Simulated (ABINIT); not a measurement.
## MgH2 (P4_2/mnm): Bethe-Salpeter spectra with ABINIT

Aim: the absorption spectrum of MgH2 (P4_2/mnm) with electron-hole interaction, and what each part of the kernel does.

Main program and level: ABINIT 10.8.3; PBE and many-body steps on it, plane waves.

## 1. Set-up

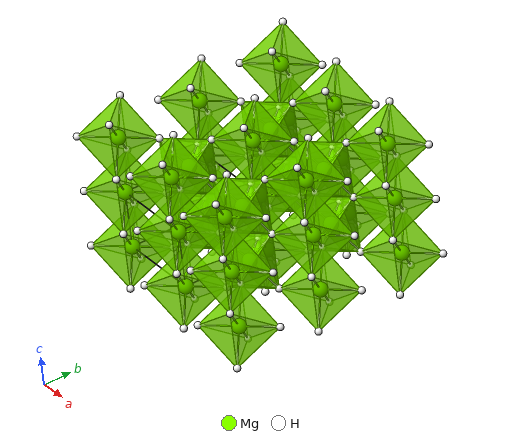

Start, viewed from a free direction; magnesium green, hydrogen white. 2×2×2 cells are drawn. Some periodic images of atoms are drawn too.

The cell and positions come from the Crystallography Open Database and are kept as given unless a step says otherwise.

## 2. Empty states on the mesh, 4×4×4 mesh, 105 bands

This step: ABINIT 10.8.3; DFT, PBE, plane waves, norm-conserving pseudopotentials.

The sums over transitions need many empty states on a uniform mesh; this step solves for them.

Contents of run.abi:

```
acell 3*1.0 Angstrom
rprim 
  4.516800000000 0.000000000000 0.000000000000
  0.000000000000 4.516800000000 0.000000000000
  0.000000000000 0.000000000000 3.020500000000
ntypat 2
znucl 12 1
natom 6
typat 1 1 2 2 2 2
xred 
  0.000000000000 0.000000000000 0.000000000000
  0.500000000000 0.500000000000 0.500000000000
  0.306000000000 0.306000000000 0.000000000000
  0.194000000000 0.806000000000 0.500000000000
  0.694000000000 0.694000000000 0.000000000000
  0.806000000000 0.194000000000 0.500000000000
pp_dirpath "pseudos"
pseudos "Mg.upf, H.upf"
ecut 38
ngkpt 4 4 4
nshiftk 1
shiftk 0 0 0
kptopt 1
chksymbreak 0
iscf -2
irdden 1
istwfk *1
nband 105
nbdbuf 8
tolwfr 1e-09
nstep 60
prtvol 0
indata_prefix "in"
outdata_prefix "out"
tmpdata_prefix "tmp"
```

The run is started by

```
> OMP_NUM_THREADS=1 mpirun -n 8 abinit run.abi > log
```

Numbers of over 12 decimals in the logs are rounded to 6 here.

The program printed:

```text
.Version 10.8.3 of ABINIT. v10.8.2 released Aug 2026.

 Symmetries : space group P4_2/m n m (#136); Bravais tP (primitive tetrag.)
[... echo of the input left out ...]
== DATASET  1 ==================================================================
-   mpi_nproc: 8, omp_nthreads: 1 (-1 if OMP is not activated)

--- !DatasetInfo
iteration_state: {dtset: 1, }
dimensions: {natom: 6, nkpt: 18, mband: 105, nsppol: 1, nspinor: 1, nspden: 1, mpw: 4696, }
cutoff_energies: {ecut:  38.0, pawecutdg:  -1.0, }
[...]
2.37187    2.43689    2.46175    2.46175    2.47988    2.49335    2.50026    2.50371
   2.50371    2.50938    2.50938    2.59618    2.59622    2.60682    2.61692    2.61997
   2.63346
 prteigrs : prtvol=0 or 1, do not print more k-points.

== END DATASET(S) ==============================================================
================================================================================

 -outvars: echo values of variables after computation  --------
            nband         105
             nkpt          18
          spgroup         136
 [... the other variables as echoed above ...]

 Calculation completed.
```

It took 61 s on 8 MPI ranks of Arm Neoverse N1, shared host; peak memory 0.63 GiB.

Numbers from this step:

```yaml
gap: 3.895 eV
k_of_the_valence_top: 0.25, 0, 0
k_of_the_conduction_bottom: 0.5, 0.5, 0.5
least_direct_gap: 4.666 eV
k_points_computed: 18
lowest_point_of_the_top_converged_band_above_the_valence_top: 62.7255 eV
```

On this mesh the gap is 3.895 eV.

The density comes from a self-consistent run that is not shown.

## 3. Screening, 4×4×4 mesh, 97 bands, screening to 119.7 eV

The RPA dielectric matrix is built and inverted for each q.

This step: RPA screening on PBE, plane waves, norm-conserving pseudopotentials.

Edit run.abi of step 2 so:

```diff
@@ -24,10 +24,11 @@
 chksymbreak 0
-iscf -2
-irdden 1
 istwfk *1
-nband 105
-nbdbuf 8
-tolwfr 1e-09
-nstep 60
-prtvol 0
+occopt 1
+irdwfk 1
+optdriver 3
+nband 97
+ecuteps 4.4
+inclvkb 2
+awtr 1
+symchi 1
 indata_prefix "in"
```

The program printed:

```text
.Version 10.8.3 of ABINIT. v10.8.2 released Aug 2026.

 Symmetries : space group P4_2/m n m (#136); Bravais tP (primitive tetrag.)
[... echo of the input left out ...]
== DATASET  1 ==================================================================
-   mpi_nproc: 8, omp_nthreads: 1 (-1 if OMP is not activated)

--- !DatasetInfo
iteration_state: {dtset: 1, }
dimensions: {natom: 6, nkpt: 18, mband: 97, nsppol: 1, nspinor: 1, nspden: 1, mpw: 4696, }
cutoff_energies: {ecut:  38.0, pawecutdg:  -1.0, }
[...]
--------------------------------------------------------------------------------
[... chi0 elements left out ...]
 For q-point:  0.000010 0.000020 0.000030
  dielectric constant =   3.6542
  dielectric constant without local fields =   4.0547

  Average fulfillment of the sum rule on Im[epsilon] for q-point    1 :     52.34  [%]
[... wings left out ...]
  q-point number  2        q = ( 0.250000, 0.000000, 0.000000) [r.l.u.]
--------------------------------------------------------------------------------
[... chi0 elements left out ...]
  Average fulfillment of the sum rule on Im[epsilon] for q-point    2 :     59.57  [%]

 [... 16 further q-points ...]
```

Elapsed: 1.7 min, on 8 MPI ranks; peak memory 2 GiB.

This step gave:

| Quantity | Value |
| --- | --- |
| ε∞ with local fields, on this mesh, along the program's q direction | 3.654 |
| the same without local fields | 4.055 |
| plasma frequency | 23.17 eV |
| plane waves in the screening matrix | 181 |

Local fields lower ε∞ by 10 %. On a Γ-centred mesh this coarse the value itself is usually too large, while a short band sum pulls it down.

## 4. Self-energy, 4×4×4 mesh, 97 bands, screening to 119.7 eV

The self-energy is evaluated for the states that the input lists, and the levels follow from it, in one-shot runs by the linearised quasiparticle equation.

This step: G0W0 on PBE, plane waves, norm-conserving pseudopotentials.

Edit run.abi of step 3 so:

```diff
@@ -27,8 +27,21 @@
 irdwfk 1
-optdriver 3
+optdriver 4
 nband 97
+gwcalctyp 0
+ecutsigx 38
+symsigma 1
+nkptgw 4
+kptgw 
+  0.2500000000 0.0000000000 0.0000000000
+  0.5000000000 0.5000000000 0.5000000000
+  0.2500000000 0.2500000000 0.5000000000
+  0.0000000000 0.0000000000 0.0000000000
+bdgw 
+  11 14
+  11 14
+  11 14
+  10 14
 ecuteps 4.4
-inclvkb 2
-awtr 1
-symchi 1
+irdscr 1
+ppmodel 1
 indata_prefix "in"
```

The program printed:

```text
.Version 10.8.3 of ABINIT. v10.8.2 released Aug 2026.

 Symmetries : space group P4_2/m n m (#136); Bravais tP (primitive tetrag.)
[... echo of the input left out ...]
== DATASET  1 ==================================================================
-   mpi_nproc: 8, omp_nthreads: 1 (-1 if OMP is not activated)

--- !DatasetInfo
iteration_state: {dtset: 1, }
dimensions: {natom: 6, nkpt: 18, mband: 97, nsppol: 1, nspinor: 1, nspden: 1, mpw: 4696, }
cutoff_energies: {ecut:  38.0, pawecutdg:  -1.0, }
[...]
Band     E0 <VxcDFT>   SigX SigC(E0)      Z dSigC/dE  Sig(E)    E-E0       E
[...]
13   5.207  -6.816  -2.910  -3.354   0.829  -0.206  -6.359   0.458   5.665
       14   5.547  -9.978  -5.729  -3.278   0.814  -0.228  -9.188   0.790   6.337

== END DATASET(S) ==============================================================
================================================================================

 -outvars: echo values of variables after computation  --------
           etotal      0.0000000000E+00
            nband          97
             nkpt          18
          spgroup         136
 [... the other variables as echoed above ...]

 Calculation completed.
```

It took 23 s on 8 MPI ranks; peak memory 1.7 GiB.

Numbers from this step:

- G0W0 gap on the mesh: 5.868 eV
- starting gap on the mesh: 3.895 eV
- k of the valence top: 0.25, 0, 0
- k of the conduction bottom: 0.5, 0.5, 0.5
- least direct G0W0 gap on the computed points: 6.695 eV

The gap on the mesh goes from 3.90 eV to 5.87 eV, a correction of +1.97 eV.

The gap opens by 1.973 eV; the next steps shift the empty bands rigidly by 1.973 eV. The least direct G0W0 gap is 6.695 eV, so this shift leaves the direct transitions −0.06 eV off.

## 5. Excitons

Light makes an electron and a hole together. The Bethe-Salpeter equation adds their screened attraction and their exchange, in a window of bands around the gap.

This step: Bethe-Salpeter equation on PBE with a scissors shift, plane waves, norm-conserving pseudopotentials.

Edit run.abi of step 4 so:

```diff
@@ -27,21 +27,17 @@
 irdwfk 1
-optdriver 4
-nband 97
-gwcalctyp 0
-ecutsigx 38
-symsigma 1
-nkptgw 4
-kptgw 
-  0.2500000000 0.0000000000 0.0000000000
-  0.5000000000 0.5000000000 0.5000000000
-  0.2500000000 0.2500000000 0.5000000000
-  0.0000000000 0.0000000000 0.0000000000
-bdgw 
-  11 14
-  11 14
-  11 14
-  10 14
-ecuteps 4.4
+optdriver 99
+bs_calctype 1
+mbpt_sciss 1.973 eV
+bs_loband 9
+nband 18
+bs_exchange_term 1
+bs_coulomb_term 11
+bs_coupling 0
+bs_algorithm 1
+bs_freq_mesh 0 13 0.1 eV
+zcut 0.15 eV
+ecuteps 4
+ecutwfn 19
+inclvkb 2
 irdscr 1
-ppmodel 1
 indata_prefix "in"
```

The program printed:

```text
.Version 10.8.3 of ABINIT. v10.8.2 released Aug 2026.

 Symmetries : space group P4_2/m n m (#136); Bravais tP (primitive tetrag.)
[... echo of the input left out ...]
== DATASET  1 ==================================================================
-   mpi_nproc: 8, omp_nthreads: 1 (-1 if OMP is not activated)

--- !DatasetInfo
iteration_state: {dtset: 1, }
dimensions: {natom: 6, nkpt: 18, mband: 18, nsppol: 1, nspinor: 1, nspden: 1, mpw: 1663, }
cutoff_energies: {ecut:  19.0, pawecutdg:  -1.0, }
electrons: {nelect:   2.40000000E+01, charge:   0.00000000E+00, occopt:   1.00000000E+00, tsmear:   1.00000000E-02, }

 Exciton: Calculation of dielectric properties by solving the Bethe-Salpeter equation
 in frequency domain and reciprocal space on a transitions basis set.
 Based on a program developed by L. Reining, V. Olevano, F. Sottile,
 S. Albrecht, and G. Onida. Incorporated in ABINIT by M. Giantomassi.

.Using double precision arithmetic ; gwpc =  8

[... cell and pseudopotentials left out ...]
--------------------------------------------------------------------------------

 ==== K-mesh for the wavefunctions ====
 Number of points in the irreducible wedge :    18
[... list of points left out ...]
 Together with 16 symmetry operations and time-reversal symmetry
 yields    64 points in the full Brillouin Zone.

 ==== Q-mesh for the screening function ====
 Number of points in the irreducible wedge :    18
[... list of points left out ...]
 Together with 16 symmetry operations and time-reversal symmetry
 yields    64 points in the full Brillouin Zone.

 vcoul_init : cutoff-mode = AUXILIARY_FUNCTION
 q-points for optical limit:   1
     1)      0.000010    0.000020    0.000030
 setmesh: FFT mesh size selected  =    30x   30x   20
          total number of points  =        18000

 ==== Fundamental parameters for the solution of the Bethe-Salpeter equation: ====
 Algorithm: Direct diagonalization.
 Dimension of the v, W matrices,  npweps  = 161
 Cutoff for the wavefunctions,    npwwfn  = 1663
 Number of k-points in the IBZ,   nkibz   = 18
 Highest empty band included,     nband   = 18
 === Spin UP ===
 Number of resonant transitions          1536
 Lowest occupied state                   9
 Highest occupied state                  12
 Lowest unoccupied state                 13
 Highest unoccupied state                18
 Minimum frequency [eV]           Emin    =   0.00
 Maximum frequency [eV]           Emax    =  13.00
 Frequency step [eV]              dE      =   0.10
 Lorentzian broadening [eV]       eta     =   0.15
 RPA L0 with KS energies and KS wavefunctions
 Scissors operator energy [eV] =          1.97
 Local fields effects (v term) included
 Excitonic effects (W term) included
 Full W_GG' included
 W is read from an external SCR file
 Resonant-only calculation (Hermitian case)

 Calculating epsilon_Macro(q-->0,w), along the following directions:
 q = (  1.358469  0.000000  0.000000) [r.l.u.]
 q = (  0.000000  1.358469  0.000000) [r.l.u.]
 q = (  0.000000  0.000000  0.908443) [r.l.u.]
 q = (  1.358469  0.000000  0.000000) [r.l.u.]
 q = (  0.000000  1.358469  0.000000) [r.l.u.]
 q = (  0.000000  0.000000  0.908443) [r.l.u.]
 Number of electrons calculated from density =   23.9111; Expected =   24.0000
 average of density, n =  0.057499
 r_s =    1.6072
 omega_plasma =   23.1306 [eV]

. Writing resonant excitonic Hamiltonian on file out_BSR; file size=   0.02 [Gb].
 Direct diagonalization of the resonant excitonic Hamiltonian, Matrix size= 1536
. Using LAPACK sequential version.
 Excitonic eigenvalues in eV up to n=   32
   5.91924   5.95389   5.99775   6.00366   6.01747   6.03409   6.05654   6.05796
   6.12050   6.12551   6.12957   6.13257   6.18613   6.20148   6.20319   6.21048
   6.35776   6.38733   6.39212   6.43405   6.52836   6.53180   6.53416   6.55036
   6.55518   6.56010   6.56198   6.56719   6.56884   6.57597   6.58558   6.59102

 First excitonic eigenvalue=    5.92 [eV]
 Last  excitonic eigenvalue=   20.42 [eV]

 GW  direct gap       6.64  0.00 [eV]
 EXC direct gap       5.92  0.00 [eV]
 EXC binding energy   0.72  0.00 [eV]

 Excitonic eigenvalues up to the GW energy gap [eV]
  1 (  5.92  0.00)
  2 (  5.95  0.00)
  3 (  6.00  0.00)
  4 (  6.00  0.00)
  5 (  6.02  0.00)
  6 (  6.03  0.00)
[...]
35 (  6.60  0.00)
 36 (  6.60  0.00)
 37 (  6.60  0.00)

 Macroscopic dielectric function:
 omega [eV] <KS_RPA_nlf>  <GW_RPA_nlf>  <BSE>
   0.0000   3.8996   0.0000   3.2284   0.0000   3.6659   0.0000
   0.1000   3.9003   0.0021   3.2287   0.0009   3.6664   0.0016
   0.2000   3.9025   0.0043   3.2296   0.0019   3.6680   0.0032
   0.3000   3.9060   0.0064   3.2312   0.0028   3.6707   0.0048
   0.4000   3.9110   0.0086   3.2333   0.0037   3.6744   0.0064
   0.5000   3.9175   0.0108   3.2361   0.0047   3.6792   0.0080
   0.6000   3.9254   0.0131   3.2396   0.0056   3.6851   0.0097
   0.7000   3.9349   0.0154   3.2437   0.0066   3.6921   0.0114
   0.8000   3.9459   0.0177   3.2484   0.0076   3.7002   0.0131
   0.9000   3.9585   0.0201   3.2538   0.0086   3.7095   0.0148

 Writing KS-RPA macroscopic dielectric function without local fields to file: out_RPA_NLF_MDF
 Writing GW-RPA macroscopic dielectric function without local fields to file: out_GW_NLF_MDF
 Writing EXC Macroscopic dielectric function to file: out_EXC_MDF

== END DATASET(S) ==============================================================
================================================================================

 -outvars: echo values of variables after computation  --------
           etotal      0.0000000000E+00
            nband          18
             nkpt          18
          spgroup         136
 [... the other variables as echoed above ...]

 Calculation completed.
```

Wall time 90 s (8 MPI ranks); peak memory 1.1 GiB; 12 min of CPU time.

This step gave:

```
direct gap of the transition levels                            : 6.638 eV
transitions in the window                                      : 1536
first strong exciton (over a fiftieth of the strongest listed) : 5.919 eV
lowest state                                                   : 5.919 eV
binding of the lowest state below the direct gap               : 0.7191 eV
Coulomb term of one mesh cell                                  : 0.7083 eV
```

The binding is 1.0 times the screened Coulomb term of one mesh cell (0.71 eV), so it is not shown settled.

The lowest state lies at 5.919 eV, 0.719 eV under the direct gap.

Lines within 3 meV are set at the lowest of them, and the highest group, which the list may cut short, is left out; lines within 3 meV are set at the lowest of them, and the highest group, which the list may cut short, is left out. Lines of the exciton spectrum (strongest = 100):

```csv
position (eV),lines merged,"oscillator strength, relative"
5.919,1,100
5.954,1,99
5.998,1,29
6.004,1,13
6.018,1,10
6.034,1,4.3
6.056,2,2.0
6.120,1,36
6.125,1,46
6.130,1,11
6.133,1,0.1
6.186,1,18
```

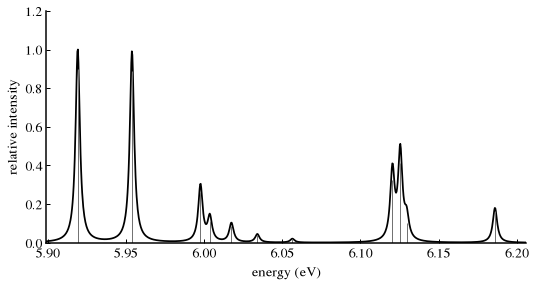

The exciton spectrum, broadened with Lorentzians of width 0.0033 eV; bars mark the lines.

The ε₂ has structure finer than the step of the table below, so its rows give means over 0.5 eV, whole bins alone (the curve runs from 0 to 13 eV). Peaks (eV: height): BSE 6.80: 24.9; no electron-hole interaction 7.80: 13.9; Kohn-Sham, no shift 5.80: 13.4.

Mean over the three Cartesian directions of q; broadening 0.15 eV; transition window only. Limits: finite bands, cutoff and mesh; coarse k mesh; exciton not shown settled in the k mesh. Table of ε₂ by photon energy; means over each step:

```csv
photon energy (eV),BSE,no electron-hole interaction,"Kohn-Sham, no shift"
0.5,0.00806,0.00470,0.0109
1.0,0.0166,0.00962,0.0227
1.5,0.0264,0.0150,0.0366
2.0,0.0381,0.0211,0.0546
2.5,0.0532,0.0284,0.0796
3.0,0.0738,0.0376,0.119
3.5,0.104,0.0495,0.190
4.0,0.152,0.0659,0.374
4.5,0.241,0.0901,1.63
5.0,0.444,0.129,2.98
5.5,1.35,0.202,5.55
6.0,5.85,0.399,12.2
6.5,10.2,1.77,10.3
7.0,15.8,2.99,5.05
7.5,6.90,6.01,4.91
8.0,4.78,12.2,3.68
8.5,2.82,10.1,3.00
9.0,2.81,4.87,2.26
9.5,1.93,4.90,2.06
10.0,1.61,3.63,1.60
10.5,1.29,2.94,1.24
11.0,1.01,2.24,0.612
11.5,0.799,2.06,0.784
12.0,0.410,1.58,0.541
12.5,0.445,1.19,0.335
```

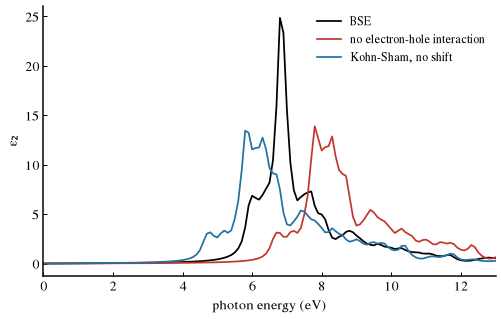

ε₂ against photon energy.

## 6. Triplet (no exchange term)

Edit run.abi of step 5 so:

```diff
@@ -31,4 +31,4 @@
 bs_loband 9
-nband 18
-bs_exchange_term 1
+nband 16
+bs_exchange_term 0
 bs_coulomb_term 11
@@ -36,3 +36,3 @@
 bs_algorithm 1
-bs_freq_mesh 0 13 0.1 eV
+bs_freq_mesh 0 11 0.1 eV
 zcut 0.15 eV
```

The program printed:

```text
.Version 10.8.3 of ABINIT. v10.8.2 released Aug 2026.

 Symmetries : space group P4_2/m n m (#136); Bravais tP (primitive tetrag.)
[... echo of the input left out ...]
== DATASET  1 ==================================================================
-   mpi_nproc: 8, omp_nthreads: 1 (-1 if OMP is not activated)

--- !DatasetInfo
iteration_state: {dtset: 1, }
dimensions: {natom: 6, nkpt: 18, mband: 16, nsppol: 1, nspinor: 1, nspden: 1, mpw: 1663, }
cutoff_energies: {ecut:  19.0, pawecutdg:  -1.0, }
electrons: {nelect:   2.40000000E+01, charge:   0.00000000E+00, occopt:   1.00000000E+00, tsmear:   1.00000000E-02, }

 Exciton: Calculation of dielectric properties by solving the Bethe-Salpeter equation
 in frequency domain and reciprocal space on a transitions basis set.
 Based on a program developed by L. Reining, V. Olevano, F. Sottile,
 S. Albrecht, and G. Onida. Incorporated in ABINIT by M. Giantomassi.

.Using double precision arithmetic ; gwpc =  8

[... cell and pseudopotentials left out ...]
--------------------------------------------------------------------------------

 ==== K-mesh for the wavefunctions ====
 Number of points in the irreducible wedge :    18
[... list of points left out ...]
 Together with 16 symmetry operations and time-reversal symmetry
 yields    64 points in the full Brillouin Zone.

 ==== Q-mesh for the screening function ====
 Number of points in the irreducible wedge :    18
[... list of points left out ...]
 Together with 16 symmetry operations and time-reversal symmetry
 yields    64 points in the full Brillouin Zone.

 vcoul_init : cutoff-mode = AUXILIARY_FUNCTION
 q-points for optical limit:   1
     1)      0.000010    0.000020    0.000030
 setmesh: FFT mesh size selected  =    30x   30x   20
[...]
average of density, n =  0.057499
 r_s =    1.6072
 omega_plasma =   23.1306 [eV]

. Writing resonant excitonic Hamiltonian on file out_BSR; file size=   0.01 [Gb].
 Direct diagonalization of the resonant excitonic Hamiltonian, Matrix size= 1024
. Using LAPACK sequential version.
 Excitonic eigenvalues in eV up to n=   32
   5.83611   5.87563   5.94781   5.96757   5.97506   5.97906   5.98464   6.02744
   6.09116   6.09776   6.12580   6.12966   6.17453   6.18755   6.18969   6.19965
   6.31734   6.33643   6.35401   6.37280   6.50516   6.50925   6.51850   6.52448
   6.53502   6.53735   6.53837   6.54969   6.55168   6.55435   6.56389   6.56790

 First excitonic eigenvalue=    5.84 [eV]
 Last  excitonic eigenvalue=   17.46 [eV]

 GW  direct gap       6.64  0.00 [eV]
 EXC direct gap       5.84  0.00 [eV]
 EXC binding energy   0.80  0.00 [eV]

 Excitonic eigenvalues up to the GW energy gap [eV]
  1 (  5.84  0.00)
  2 (  5.88  0.00)
  3 (  5.95  0.00)
[...]
36 (  6.59  0.00)
 37 (  6.60  0.00)

 Macroscopic dielectric function:
 omega [eV] <KS_RPA_nlf>  <GW_RPA_nlf>  <BSE>
   0.0000   3.7423   0.0000   3.0964   0.0000   3.6206   0.0000
   0.1000   3.7430   0.0021   3.0967   0.0009   3.6212   0.0017
   0.2000   3.7451   0.0042   3.0976   0.0018   3.6229   0.0035
[...]
0.8000   3.7876   0.0173   3.1158   0.0074   3.6584   0.0144
   0.9000   3.7999   0.0197   3.1211   0.0083   3.6686   0.0163

 Writing KS-RPA macroscopic dielectric function without local fields to file: out_RPA_NLF_MDF
 Writing GW-RPA macroscopic dielectric function without local fields to file: out_GW_NLF_MDF
 Writing EXC Macroscopic dielectric function to file: out_EXC_MDF

== END DATASET(S) ==============================================================
================================================================================

 -outvars: echo values of variables after computation  --------
           etotal      0.0000000000E+00
            nband          16
             nkpt          18
          spgroup         136
 [... the other variables as echoed above ...]

 Calculation completed.
```

Elapsed: 40 s, on 8 MPI ranks; peak memory 0.99 GiB.

The lowest triplet lies at 5.836 eV; without spin-orbit coupling triplets are dark, so no spectrum is read.

(Part 1 of 3 ends here.)

[Paths, hosts, dates, memory and timing lines, banners, echoed tables and standing remarks are left out of the program output.]

[Logs are printed without paths, hosts, clocks, repeated set-up lines and the standing remarks that a program may print on its own settings, such as how far it seeks lower states.]

[Runs of the session that timed out or met a known fault of the program may be left out.]

[Hosts, paths, dates, database ids (printed as entryN), source tags and the programs' standing remarks are cut or masked in the printed files.]

[G0W0 gaps are taken among the corrected bands and points alone; a level outside them can change the order at an edge.]

[Where the unnamed code stands beside ABINIT at settings called matched, ABINIT's density can come from a denser mesh and the files from another edition; pairs whose starting gaps differed by over 0.03 eV were left out, so agreement reads better than it is.]
